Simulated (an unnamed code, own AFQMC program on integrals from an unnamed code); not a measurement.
# ZrSi (quintet): quantum Monte Carlo beside coupled cluster, def2-TZVP

Aim: compute ZrSi (quintet) with auxiliary-field quantum Monte Carlo on the same integrals as coupled cluster, and set the energies side by side.

Method: def2-TZVP, frozen cores; program: unnamed code, Gaussian basis, and an in-house AFQMC program on its integrals; all values are calculated.

Plan: PBE (unrestricted); CCSD(T) on UHF; r2SCAN (unrestricted); PBE0 (unrestricted); B3LYP (unrestricted); wB97M-V (unrestricted); B2PLYP (unrestricted); CCSDT(Q) on UHF; Phaseless AFQMC, CISD trial on UHF.

10 further runs of the same task are left out: 2 that didn't finish, 8 set aside as unsound or not needed.

### 1 The geometry

The geometry is a PBE0/def2-TZVP stationary point (not a proven minimum) of the parent state, kept for this charge and spin. No spin-orbit coupling is included. Elements past krypton take def2 core potentials.

2 atoms, charge 0, spin multiplicity 5.

Atoms are counted from 1 here; the program's logs count them from 0.

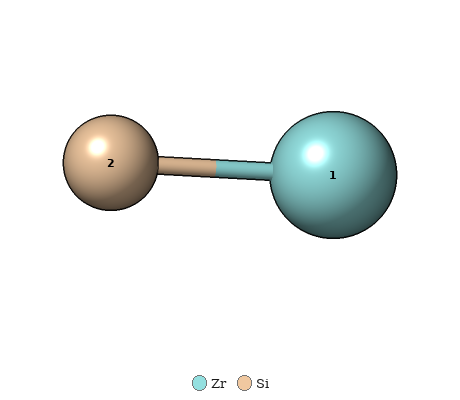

The geometry (zirconium light teal, silicon light orange); atoms are numbered from 1 in the order of the file.

### 2 PBE (unrestricted)

Contents of in.yaml:

```yaml
crystal:
  periodic: [false, false, false]
  atoms:
    - {symbol: Zr, position_ang: [0.000000, 0.000000, 0.000000]}
    - {symbol: Si, position_ang: [0.000000, 0.000000, 2.390400]}
basis:
  gaussian: {orbitals: def2-TZVP}
magnetization: {spin_polarized: true, initial_magnetization: 4}
hamiltonian: {xc: {name: PBE}}
output: {orbitals: {seedname: orbitals}}
```

Started as:

```sh
> dft run in.yaml --threads 1 --pin off --events-out ev --progress --plain --max-ram 8192MiB --backend cpu
```

Output:

```text
Functional definition: PBE
  name "PBE"
  cite "Perdew, Burke & Ernzerhof, Phys. Rev. Lett. 77, 3865 (1996) doi:10.1103/PhysRevLett.77.3865"
  parent pbe
  parameter kappa = 0.804
  parameter beta = 0.06672455060314922
  exchange = pbe_x(kappa = kappa, mu = beta*pi^2/3)
  correlation = pbe_c(beta = beta)
573 factors; their error is unknown
mean field evaluation 1: about -9146.2421 eV, gradient 2.1e1 eV
mean field evaluation 2: about -9132.4201 eV, gradient 4.2e1 eV
mean field evaluation 4: about -9148.3506 eV, gradient 1.2e1 eV
mean field evaluation 8: about -9149.5037 eV, gradient 6.2e-2 eV
mean field evaluation 16: about -9149.5038 eV, gradient 3.3e-4 eV
mean field evaluation 32: about -9149.2681 eV, gradient 4.2e-2 eV
mean field evaluation 64: about -9149.2885 eV, gradient 3.8e-1 eV
mean field evaluation 96: about -9146.2001 eV, gradient 1.2e1 eV
mean field evaluation 128: about -9148.4368 eV, gradient 1.6e0 eV
mean field evaluation 160: about -9149.4285 eV, gradient 2.3e0 eV
mean field -9149.50376083 eV, -336.2380614540 hartree, gradient 1.7e-6 eV, S^2 6.007901; 10 other end points of the search recorded, 0 dependent functions left out
reference -9149.50379519 eV, -336.2380627168 hartree; 15, 11 occupied and 62, 66 virtual orbitals, 573 factors
Total energy: -9149.50379519 eV, -336.2380627168 hartree
```

It took 20 s on 1 thread of AMD EPYC 7R13 (Zen 3), shared host; peak memory 1.6 GiB.

From the report: ⟨S²⟩ of the determinant 6.008 (pure quintet: 6.00).

### 3 CCSD(T) on UHF

in.yaml: that of step 2 with these lines changed.

```diff
@@ -8,3 +8,2 @@
 magnetization: {spin_polarized: true, initial_magnetization: 4}
-hamiltonian: {xc: {name: PBE}}
-output: {orbitals: {seedname: orbitals}}
+correlation: {method: ccsd_t, electrons: outside_noble_gas, hamiltonian_folder: ham}
```

Started as:

```sh
> dft run in.yaml --threads 1 --pin off --events-out ev --progress --plain --max-ram 24576MiB --backend cuda --devices 0, --max-vram 18GiB
```

Output:

```text
Functional definition: HF
  name "HF"
  cite "Fock, Z. Phys. 61, 126 (1930) doi:10.1007/BF01340294"
  parent pbe
  exchange = exact_x
  correlation = 0
584 factors; integrals over basis functions are off by at most 1.1e-3 eV
mean field evaluation 1: about -9122.9938 eV, gradient 1.0e1 eV
mean field evaluation 2: about -9123.1616 eV, gradient 1.0e1 eV
mean field evaluation 4: about -9124.5234 eV, gradient 2.2e0 eV
mean field evaluation 8: about -9124.9224 eV, gradient 6.4e-1 eV
mean field evaluation 16: about -9124.9792 eV, gradient 2.8e-4 eV
mean field evaluation 32: about -9084.1358 eV, gradient 8.5e1 eV
mean field evaluation 64: about -9123.9844 eV, gradient 5.9e-1 eV
mean field evaluation 96: about -9122.8078 eV, gradient 1.5e0 eV
mean field evaluation 128: about -9124.8724 eV, gradient 1.6e-5 eV
mean field evaluation 160: about -9123.6411 eV, gradient 7.0e0 eV
mean field evaluation 192: about -9124.3371 eV, gradient 3.9e-1 eV
mean field evaluation 224: about -9124.9641 eV, gradient 5.3e-1 eV
mean field evaluation 256: about -9124.9792 eV, gradient 1.6e-4 eV
mean field evaluation 288: about -9124.9792 eV, gradient 6.9e-4 eV
mean field evaluation 320: about -9124.3999 eV, gradient 3.3e-5 eV
mean field evaluation 352: about -9124.8805 eV, gradient 3.8e-1 eV
mean field evaluation 384: about -9124.7774 eV, gradient 6.1e-4 eV
mean field evaluation 416: about -9122.2658 eV, gradient 8.1e0 eV
mean field evaluation 448: about -9124.3623 eV, gradient 2.6e0 eV
mean field evaluation 480: about -9124.8724 eV, gradient 3.0e-3 eV
mean field evaluation 512: about -9124.8808 eV, gradient 1.1e-1 eV
mean field evaluation 544: about -9122.2912 eV, gradient 9.0e0 eV
mean field evaluation 576: about -9123.9243 eV, gradient 2.1e-1 eV
mean field evaluation 608: about -9122.6179 eV, gradient 8.5e0 eV
mean field evaluation 640: about -9120.5664 eV, gradient 7.1e0 eV
mean field evaluation 672: about -9124.4022 eV, gradient 1.5e0 eV
mean field evaluation 704: about -9124.8827 eV, gradient 1.7e-1 eV
mean field evaluation 736: about -9124.7926 eV, gradient 5.0e-1 eV
mean field evaluation 768: about -9124.5945 eV, gradient 6.6e-1 eV
mean field evaluation 800: about -9124.9792 eV, gradient 6.2e-4 eV
mean field evaluation 832: about -9122.6578 eV, gradient 1.1e1 eV
mean field evaluation 864: about -9124.3965 eV, gradient 8.5e-2 eV
mean field evaluation 896: about -9124.4707 eV, gradient 7.7e-1 eV
mean field evaluation 928: about -9124.7358 eV, gradient 8.7e-1 eV
mean field evaluation 960: about -9124.8781 eV, gradient 1.1e-1 eV
mean field evaluation 992: about -9124.8842 eV, gradient 6.1e-3 eV
mean field evaluation 1024: about -9124.8814 eV, gradient 3.6e-2 eV
mean field evaluation 1056: about -9124.8791 eV, gradient 8.3e-2 eV
mean field evaluation 1088: about -9123.6476 eV, gradient 1.0e0 eV
mean field evaluation 1120: about -9123.9683 eV, gradient 5.0e-3 eV
mean field evaluation 1152: about -9123.9684 eV, gradient 1.5e-2 eV
mean field evaluation 1184: about -9123.5170 eV, gradient 3.4e-1 eV
mean field evaluation 1216: about -9123.5343 eV, gradient 1.8e-1 eV
mean field evaluation 1248: about -9123.9234 eV, gradient 7.6e-1 eV
mean field evaluation 1280: about -9124.3692 eV, gradient 1.0e-1 eV
mean field evaluation 1312: about -9123.4384 eV, gradient 1.5e0 eV
mean field evaluation 1344: about -9122.5517 eV, gradient 3.6e0 eV
mean field evaluation 1376: about -9123.2898 eV, gradient 2.1e0 eV
mean field evaluation 1408: about -9121.6797 eV, gradient 7.9e0 eV
mean field evaluation 1440: about -9123.4531 eV, gradient 1.5e0 eV
mean field evaluation 1472: about -9123.5456 eV, gradient 9.0e-2 eV
mean field evaluation 1504: about -9121.2489 eV, gradient 1.0e1 eV
mean field evaluation 1536: about -9122.6786 eV, gradient 1.3e1 eV
mean field evaluation 1568: about -9122.3385 eV, gradient 8.3e0 eV
mean field evaluation 1600: about -9120.8764 eV, gradient 8.6e0 eV
mean field evaluation 1632: about -9120.7169 eV, gradient 1.1e1 eV
mean field evaluation 1664: about -9122.0259 eV, gradient 1.1e1 eV
mean field evaluation 1696: about -9121.6127 eV, gradient 9.5e0 eV
mean field evaluation 1728: about -9122.4828 eV, gradient 8.4e0 eV
mean field evaluation 1760: about -9124.7977 eV, gradient 7.1e-1 eV
mean field evaluation 1792: about -9123.8741 eV, gradient 6.2e-4 eV
mean field -9124.97915104 eV, -335.3367986675 hartree, gradient 3.2e-6 eV, S^2 6.616744; 40 other end points of the search recorded, 0 dependent functions left out
determinant -9124.97915104 eV, -335.3367986675 hartree, with singles and doubles -9129.13935894 eV, -335.4896834883 hartree
determinant -9124.88436322 eV, -335.3333152797 hartree, with singles and doubles -9129.05657700 eV, -335.4866413079 hartree
determinant -9124.88386996 eV, -335.3332971525 hartree, with singles and doubles -9129.06275475 eV, -335.4868683361 hartree
determinant -9124.87244113 eV, -335.3328771507 hartree, with singles and doubles -9129.11536699 eV, -335.4888018002 hartree
determinant -9124.81220788 eV, -335.3306636197 hartree, with singles and doubles -9129.21260010 eV, -335.4923750510 hartree
determinant -9124.77740990 eV, -335.3293848177 hartree, with singles and doubles -9128.82193303 eV, -335.4780183013 hartree
determinant -9124.75217563 eV, -335.3284574754 hartree, with singles and doubles -9128.84296615 eV, -335.4787912539 hartree
determinant -9124.39985740 eV, -335.3155100191 hartree, with singles and doubles -9128.83754998 eV, -335.4785922133 hartree
determinant -9124.36245493 eV, -335.3141355036 hartree, with singles and doubles -9128.83553564 eV, -335.4785181879 hartree
determinant -9123.96824809 eV, -335.2996486696 hartree, with singles and doubles -9127.78290012 eV, -335.4398345460 hartree
determinant -9123.95407773 eV, -335.2991279183 hartree, with singles and doubles -9127.98142146 eV, -335.4471300705 hartree
determinant -9123.95262186 eV, -335.2990744162 hartree, with singles and doubles -9127.92126728 eV, -335.4449194454 hartree
determinant -9123.87574623 eV, -335.2962492890 hartree, with singles and doubles -9128.21649397 eV, -335.4557688262 hartree
determinant -9123.87406552 eV, -335.2961875238 hartree, with singles and doubles -9127.47670969 eV, -335.4285822551 hartree
determinant -9123.81784946 eV, -335.2941216218 hartree, with singles and doubles -9127.15680348 eV, -335.4168259187 hartree
determinant -9123.65985107 eV, -335.2883152879 hartree, with singles and doubles -9128.04301953 eV, -335.4493937578 hartree
determinant -9123.65472560 eV, -335.2881269306 hartree, with singles and doubles -9127.96928464 eV, -335.4466840506 hartree
determinant -9123.54620198 eV, -335.2841387612 hartree, with singles and doubles -9127.35386436 eV, -335.4240677726 hartree
determinant -9123.07028431 eV, -335.2666491093 hartree, with singles and doubles -9127.16282451 eV, -335.4170471877 hartree
determinant -9124.97915104 eV, -335.3367986675 hartree, with singles and doubles -9129.16184873 eV, -335.4905099728 hartree
determinant -9124.88436322 eV, -335.3333152797 hartree, with singles and doubles -9129.09583146 eV, -335.4880838829 hartree
determinant -9124.88386996 eV, -335.3332971525 hartree, with singles and doubles -9129.09896333 eV, -335.4881989770 hartree
determinant -9124.87244113 eV, -335.3328771507 hartree, with singles and doubles -9129.13036901 eV, -335.4893531143 hartree
determinant -9124.81220788 eV, -335.3306636197 hartree, with singles and doubles -9129.17995971 eV, -335.4911755391 hartree
determinant -9124.77740990 eV, -335.3293848177 hartree, with singles and doubles -9128.85519801 eV, -335.4792407667 hartree
determinant -9124.75217563 eV, -335.3284574754 hartree, with singles and doubles -9128.87422123 eV, -335.4799398570 hartree
determinant -9124.39985740 eV, -335.3155100191 hartree, with singles and doubles -9128.86340616 eV, -335.4795424106 hartree
determinant -9124.36245493 eV, -335.3141355036 hartree, with singles and doubles -9128.85885740 eV, -335.4793752466 hartree
9 core orbitals not correlated: weight in the atoms' cores, before any rotation towards them, 0.997 or more for the frozen orbitals, at most 0.002 for the correlated occupied ones
reference -9124.81220788 eV, -335.3306636197 hartree; 6, 2 occupied and 62, 66 virtual orbitals, 584 factors
second order -3.77215089 eV of doubles, -0.00000000 eV of singles
cycle   1  -4.36775315 eV  change   -1.3e-6 eV  update   4.7e-6
perturbative correction -0.32796025 eV, -0.0120523170 hartree
Total energy: -9129.50792128 eV, -335.5032279043 hartree
```

Wall time 75 s (1 × NVIDIA H100 80GB HBM3 with 1 thread of AMD EPYC 7R13 (Zen 3), shared host); peak host memory 1.6 GiB.

From the report: ⟨S²⟩ of the determinant 6.027 (pure quintet: 6.00); correlation -4.6957 eV; T1 0.047; largest double amplitude 0.09.

This run also writes the integrals to the folder ham.

### 4 r2SCAN (unrestricted)

in.yaml: that of step 3 with these lines changed.

```diff
@@ -8,2 +8,2 @@
 magnetization: {spin_polarized: true, initial_magnetization: 4}
-correlation: {method: ccsd_t, electrons: outside_noble_gas, hamiltonian_folder: ham}
+hamiltonian: {xc: {name: r2SCAN}}
```

Started as:

```sh
> dft run in.yaml --threads 1 --pin off --events-out ev --progress --plain --max-ram 8192MiB --backend cpu
```

Output:

```text
Functional definition: r2SCAN
  name "r2SCAN"
  cite "Furness, Kaplan, Ning, Perdew & Sun, J. Phys. Chem. Lett. 11, 8208 (2020) doi:10.1021/acs.jpclett.0c02405"
  cite "Furness, Kaplan, Ning, Perdew & Sun, J. Phys. Chem. Lett. 11, 9248 (2020) doi:10.1021/acs.jpclett.0c03077"
  parent r2scan
  parameter k0 = 0.174
  parameter k1 = 0.065
  parameter a1 = 4.9479
  exchange = r2scan_x(k0 = k0, k1 = k1, a1 = a1)
  correlation = r2scan_c
573 factors; their error is unknown
mean field evaluation 1: about -9149.4474 eV, gradient 2.2e1 eV
mean field evaluation 2: about -9136.7376 eV, gradient 4.2e1 eV
mean field evaluation 4: about -9152.1661 eV, gradient 7.8e0 eV
mean field evaluation 8: about -9152.7658 eV, gradient 1.5e-1 eV
mean field evaluation 16: about -9152.7606 eV, gradient 6.4e-4 eV
mean field evaluation 32: about -9152.9187 eV, gradient 3.7e-2 eV
mean field evaluation 64: about -9152.8589 eV, gradient 3.3e0 eV
mean field evaluation 96: about -9152.7869 eV, gradient 4.3e0 eV
mean field evaluation 128: about -9151.7179 eV, gradient 8.0e-2 eV
mean field evaluation 160: about -9152.8710 eV, gradient 4.6e-1 eV
mean field evaluation 192: about -9152.9061 eV, gradient 4.2e-1 eV
mean field evaluation 224: about -9152.9187 eV, gradient 1.6e-6 eV
mean field -9152.91867103 eV, -336.3635570893 hartree, gradient 1.6e-6 eV, S^2 6.021195; 15 other end points of the search recorded, 0 dependent functions left out
reference -9152.91869521 eV, -336.3635579779 hartree; 15, 11 occupied and 62, 66 virtual orbitals, 573 factors
Total energy: -9152.91869521 eV, -336.3635579779 hartree
```

Wall time 75 s (1 thread of AMD EPYC 7R13 (Zen 3), shared host); peak memory 1.6 GiB.

From the report: ⟨S²⟩ of the determinant 6.021 (pure quintet: 6.00).

### 5 PBE0 (unrestricted)

in.yaml: that of step 4 with these lines changed.

```diff
@@ -8,2 +8,3 @@
 magnetization: {spin_polarized: true, initial_magnetization: 4}
-hamiltonian: {xc: {name: r2SCAN}}
+hamiltonian: {xc: {name: PBE0}}
+output: {orbitals: {seedname: orbitals}}
```

Same command.

Output:

```text
Functional definition: PBE0
  name "PBE0"
  cite "Adamo & Barone, J. Chem. Phys. 110, 6158 (1999) doi:10.1063/1.478522"
  cite "Perdew, Burke & Ernzerhof, Phys. Rev. Lett. 77, 3865 (1996) doi:10.1103/PhysRevLett.77.3865"
  parent pbe
  parameter a = 0.25
  parameter kappa = 0.804
  parameter beta = 0.06672455060314922
  exchange = (1 - a)*pbe_x(kappa = kappa, mu = beta*pi^2/3) + a*exact_x
  correlation = pbe_c(beta = beta)
667 factors; their error is unknown
mean field evaluation 1: about -9147.8215 eV, gradient 1.5e1 eV
mean field evaluation 2: about -9146.9607 eV, gradient 2.0e1 eV
mean field evaluation 4: about -9149.3311 eV, gradient 2.6e0 eV
mean field evaluation 8: about -9149.3840 eV, gradient 5.8e-2 eV
mean field evaluation 16: about -9149.4371 eV, gradient 7.2e-4 eV
mean field evaluation 32: about -9149.2316 eV, gradient 2.6e0 eV
mean field -9149.43713357 eV, -336.2356129474 hartree, gradient 9.9e-6 eV, S^2 6.009359; 2 other end points of the search recorded, 0 dependent functions left out
reference -9149.43715940 eV, -336.2356138966 hartree; 15, 11 occupied and 62, 66 virtual orbitals, 667 factors
Total energy: -9149.43715940 eV, -336.2356138966 hartree
```

Wall time 7 s (1 thread of AMD EPYC 7R13 (Zen 3), shared host); peak memory 1.6 GiB.

From the report: ⟨S²⟩ of the determinant 6.009 (pure quintet: 6.00).

### 6 B3LYP (unrestricted)

in.yaml: that of step 5 with these lines changed.

```diff
@@ -8,3 +8,2 @@
 magnetization: {spin_polarized: true, initial_magnetization: 4}
-hamiltonian: {xc: {name: PBE0}}
-output: {orbitals: {seedname: orbitals}}
+hamiltonian: {xc: {name: B3LYP}}
```

Same command.

Output:

```text
Functional definition: B3LYP
  name "B3LYP"
  cite "Stephens, Devlin, Chabalowski & Frisch, J. Phys. Chem. 98, 11623 (1994) doi:10.1021/j100096a001"
  cite "Becke, Phys. Rev. A 38, 3098 (1988) doi:10.1103/PhysRevA.38.3098"
  cite "Lee, Yang & Parr, Phys. Rev. B 37, 785 (1988) doi:10.1103/PhysRevB.37.785"
  cite "Vosko, Wilk & Nusair, Can. J. Phys. 58, 1200 (1980) doi:10.1139/p80-159"
  parameter a0 = 0.2
  parameter ax = 0.72
  parameter ac = 0.81
  exchange = (1 - a0 - ax)*slater_x + ax*b88_x + a0*exact_x
  correlation = (1 - ac)*vwn_rpa_c + ac*lyp_c
616 factors; their error is unknown
mean field evaluation 1: about -9151.9867 eV, gradient 1.6e1 eV
mean field evaluation 2: about -9150.2161 eV, gradient 2.4e1 eV
mean field evaluation 4: about -9153.7545 eV, gradient 3.9e0 eV
mean field evaluation 8: about -9153.8768 eV, gradient 4.5e-2 eV
mean field evaluation 16: about -9153.9177 eV, gradient 4.0e-4 eV
mean field evaluation 32: about -9153.6216 eV, gradient 1.3e-4 eV
mean field evaluation 64: about -9153.6332 eV, gradient 2.7e-2 eV
mean field -9153.91773875 eV, -336.4002721506 hartree, gradient 6.3e-6 eV, S^2 6.007913; 6 other end points of the search recorded, 0 dependent functions left out
reference -9153.91791541 eV, -336.4002786431 hartree; 15, 11 occupied and 62, 66 virtual orbitals, 616 factors
Total energy: -9153.91791541 eV, -336.4002786431 hartree
```

Run time: 15 s. Hardware: 1 thread of AMD EPYC 7R13 (Zen 3), shared host; peak memory 1.6 GiB.

From the report: ⟨S²⟩ of the determinant 6.008 (pure quintet: 6.00).

### 7 wB97M-V (unrestricted)

in.yaml: that of step 6 with these lines changed.

```diff
@@ -8,2 +8,3 @@
 magnetization: {spin_polarized: true, initial_magnetization: 4}
-hamiltonian: {xc: {name: B3LYP}}
+hamiltonian: {xc: {name: wB97M-V}}
+output: {orbitals: {seedname: orbitals}}
```

Same command.

Output:

```text
Functional definition: wB97M-V
  name "wB97M-V"
  cite "Mardirossian & Head-Gordon, J. Chem. Phys. 144, 214110 (2016) doi:10.1063/1.4952647"
  cite "Becke, J. Chem. Phys. 107, 8554 (1997) doi:10.1063/1.475007"
  cite "Vydrov & Van Voorhis, J. Chem. Phys. 133, 244103 (2010) doi:10.1063/1.3521275"
  # Of w^i u^j: cxij and so on, Table III.
  parameter omega = 0.3/bohr
  parameter cx = 0.15
  parameter cx01 = 1.007
  parameter cx10 = 0.259
  parameter css00 = 0.443
  parameter css04 = -1.437
  parameter css10 = -4.535
  parameter css20 = -3.390
  parameter css43 = 4.278
  parameter cos00 = 1.000
  parameter cos10 = 1.358
  parameter cos20 = 2.924
  parameter cos21 = -8.812
  parameter cos60 = -1.390
  parameter cos61 = 9.142
  parameter b = 6.0
  parameter c = 0.01
  gx(w, u) = 1 - cx + cx01*u + cx10*w
  gss(w, u) = css00 + css04*u^4 + css10*w + css20*w^2 + css43*w^4*u^3
  gos(w, u) = cos00 + cos10*w + (cos20 + cos21*u)*w^2 + (cos60 + cos61*u)*w^6
  exchange = spin_sum(e_x_unif_sr(omega)*gx(b97_w, b97_u_x)) + cx*exact_x_sr(omega) + exact_x_lr(omega)
  correlation = spin_sum(e_c_pw_mod_same_spin*gss(b97_w, b97_u_same))
      + integral(e_c_pw_mod_opposite_spin*gos(b97_w_opposite, b97_u_opposite)) + vv10(b, c)
604 factors; their error is unknown
148 factors; integrals over basis functions are off by at most 1.1e-4 eV
mean field evaluation 1: about -9149.2036 eV, gradient 9.2e0 eV
mean field evaluation 2: about -9149.4331 eV, gradient 8.1e0 eV
mean field evaluation 4: about -9149.8543 eV, gradient 8.3e-1 eV
mean field evaluation 8: about -9149.9127 eV, gradient 9.9e-2 eV
mean field evaluation 16: about -9149.9137 eV, gradient 2.6e-3 eV
mean field evaluation 32: about -9149.9057 eV, gradient 8.2e-1 eV
mean field -9149.91370502 eV, -336.2531266254 hartree, gradient 9.6e-6 eV, S^2 6.010574; 4 other end points of the search recorded, 0 dependent functions left out
reference -9149.91374069 eV, -336.2531279360 hartree; 15, 11 occupied and 62, 66 virtual orbitals, 604 factors
Total energy: -9149.91374069 eV, -336.2531279360 hartree
```

It took 31 s on 1 thread of AMD EPYC 7R13 (Zen 3), shared host; peak memory 1.6 GiB.

From the report: ⟨S²⟩ of the determinant 6.011 (pure quintet: 6.00).

### 8 B2PLYP (unrestricted)

in.yaml: that of step 7 with these lines changed.

```diff
@@ -8,3 +8,3 @@
 magnetization: {spin_polarized: true, initial_magnetization: 4}
-hamiltonian: {xc: {name: wB97M-V}}
-output: {orbitals: {seedname: orbitals}}
+hamiltonian: {xc: {name: B2PLYP}}
+correlation: {electrons: outside_noble_gas}
```

The command is unchanged.

Output:

```text
Functional definition: B2PLYP
  name "B2PLYP"
  cite "Grimme, J. Chem. Phys. 124, 034108 (2006) doi:10.1063/1.2148954"
  cite "Becke, Phys. Rev. A 38, 3098 (1988) doi:10.1103/PhysRevA.38.3098"
  cite "Lee, Yang & Parr, Phys. Rev. B 37, 785 (1988) doi:10.1103/PhysRevB.37.785"
  parameter a = 0.53
  parameter c = 0.27
  exchange = (1 - a)*b88_x + a*exact_x
  correlation = (1 - c)*lyp_c + c*(mp2_os + mp2_ss)
584 factors; integrals over basis functions are off by at most 1.1e-3 eV
mean field evaluation 1: about -9142.6375 eV, gradient 1.2e1 eV
mean field evaluation 2: about -9142.7350 eV, gradient 1.2e1 eV
mean field evaluation 4: about -9143.7263 eV, gradient 2.8e0 eV
mean field evaluation 8: about -9143.8122 eV, gradient 1.6e-1 eV
mean field evaluation 16: about -9143.8147 eV, gradient 1.0e-2 eV
mean field evaluation 32: about -9143.8147 eV, gradient 7.6e-6 eV
mean field evaluation 64: about -9143.6440 eV, gradient 1.3e0 eV
mean field -9143.81473880 eV, -336.0289937508 hartree, gradient 7.6e-6 eV, S^2 6.017830; 6 other end points of the search recorded, 0 dependent functions left out
9 core orbitals not correlated: weight in the atoms' cores, before any rotation towards them, 0.998 or more for the frozen orbitals, at most 0.001 for the correlated occupied ones
reference -9143.81485026 eV, -336.0289978469 hartree; 6, 2 occupied and 62, 66 virtual orbitals, 584 factors
second order -5.28585311 eV of doubles, -0.00000000 eV of singles
Total energy: -9145.24203060 eV, -336.0814457570 hartree
```

Wall time 11 s (1 thread of AMD EPYC 7R13 (Zen 3), shared host); peak memory 1.6 GiB.

From the report: ⟨S²⟩ of the determinant 6.018 (pure quintet: 6.00).

(Continued in part 2 of 2.)
